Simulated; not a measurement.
**AlB− (quartet): inputs that go wrong at distance B1–Al2 = 1.836 Å**

2 inputs are run for AlB− (quartet) as typed; the log has to tell whether the result can be used and what must change.

Program: an electronic-structure code, Gaussian basis. Level of theory: the settings change from run to run. These are calculated values, not measurements.

20 further runs of the same task are left out: 2 for a mislabelled method, 16 that didn't finish, 2 set aside as unsound or not needed.

## (1) The geometry

The geometry derives from a PBE0/def2-TZVPD stationary point (not a proven minimum). One bond is set to the value named and the two fragments are kept rigid.

2 atoms, charge -1, spin multiplicity 4.

Atoms are counted from 1 here; the program's logs count them from 0.

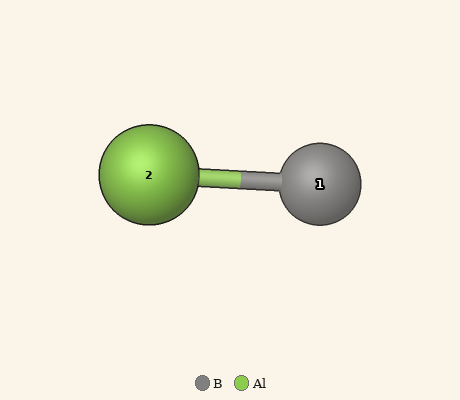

The structure; boron grey, aluminium green; atoms are numbered from 1 in the order of the file.

## (2) Attempt 1

The input, in.yaml:

```yaml
crystal:
  periodic: [false, false, false]
  atoms:
    - {symbol: B, position_ang: [0.000000, 0.000000, 0.000000]}
    - {symbol: Al, position_ang: [0.000000, 0.000000, 1.836000]}
basis:
  gaussian: {orbitals: "6-31++G**"}
total_charge: -1
magnetization: {spin_polarized: false, initial_magnetization: 3}
hamiltonian: {xc: pbe}
correlation: {method: sc_nevpt2, electrons: outside_noble_gas, active_space: {window: {electrons: 5, orbitals: 5}}}
```

On the command line:

```sh
dft run in.yaml --threads 1 --pin off --events-out ev --progress --plain --max-ram 2393MiB
```

Standard output:

```text
Error: invalid value for `correlation.active_space`: it starts from restricted Hartree–Fock orbitals; set hamiltonian.xc: hf without magnetization.spin_polarized
```

Wall time 0.03 s (1 thread of Arm Neoverse V1, shared host).

What is wrong: The run was refused. An active space is asked on a functional's orbitals. Fix: start from Hartree-Fock.

## (3) Attempt 2

The input, in.yaml:

```yaml
crystal:
  periodic: [false, false, false]
  atoms:
    - {symbol: B, position_ang: [0.000000, 0.000000, 0.000000]}
    - {symbol: Al, position_ang: [0.000000, 0.000000, 1.836000]}
basis:
  gaussian: {orbitals: aug-cc-pVDZ, fitting: {mean_field: def2-universal-jkfit}}
total_charge: -1
magnetization: {spin_polarized: false, initial_magnetization: 3}
correlation: {method: sc_nevpt2, electrons: outside_noble_gas, active_space: {window: {electrons: 5, orbitals: 5}, states: [{multiplicity: 5, weights: [1, 1, 1, 1, 1, 1, 1, 1, 1, 1, 1, 1, 1, 1, 1, 1, 1, 1, 1, 1, 1, 1, 1, 1, 1, 1, 1, 1, 1, 1]}]}}
```

The command is unchanged.

Standard output:

```text
Functional definition: HF
  name "HF"
  cite "Fock, Z. Phys. 61, 126 (1930) doi:10.1007/BF01340294"
  parent pbe
  exchange = exact_x
  correlation = 0
203 factors; integrals over basis functions are off by at most 1.8e-1 eV
mean field evaluation 1: about -7243.8443 eV, gradient 1.6e1 eV
mean field evaluation 2: about -7247.3037 eV, gradient 2.1e1 eV
mean field evaluation 4: about -7250.5164 eV, gradient 4.7e0 eV
mean field evaluation 8: about -7250.9809 eV, gradient 6.1e-1 eV
mean field evaluation 16: about -7250.4494 eV, gradient 5.1e0 eV
mean field evaluation 32: about -7249.3219 eV, gradient 8.8e-1 eV
mean field evaluation 64: about -7247.0119 eV, gradient 7.0e0 eV
mean field evaluation 96: about -7247.3037 eV, gradient 2.1e1 eV
mean field -7251.00078339 eV, -266.4693638847 hartree, gradient 2.1e-6 eV, S^2 3.750000; 9 other end points of the search recorded, 0 dependent functions left out
reference -7251.00078339 eV, -266.4693638847 hartree; 11, 8 occupied and 39, 42 virtual orbitals, 203 factors
Error: 5 electrons in 5 orbitals have no state of multiplicity 5
```

Wall time 0.81 s (1 thread of Arm Neoverse V1, shared host).

What is wrong: The run stopped with an error. The list of states asked for (weights, spin or count) can't be met. Fix: mend what the message names.

## (4) Summary

```csv
attempt,level,ended,cause,time
1,"NEVPT2(5,5)/6-31++G**",refused,an active space is asked on a functional's orbitals,0.03 s
2,"NEVPT2(5,5)/aug-cc-pVDZ",stopped by an error,"the list of states asked for (weights, spin or count) can't be met",0.81 s
```

1 refused, 1 stopped by an error.
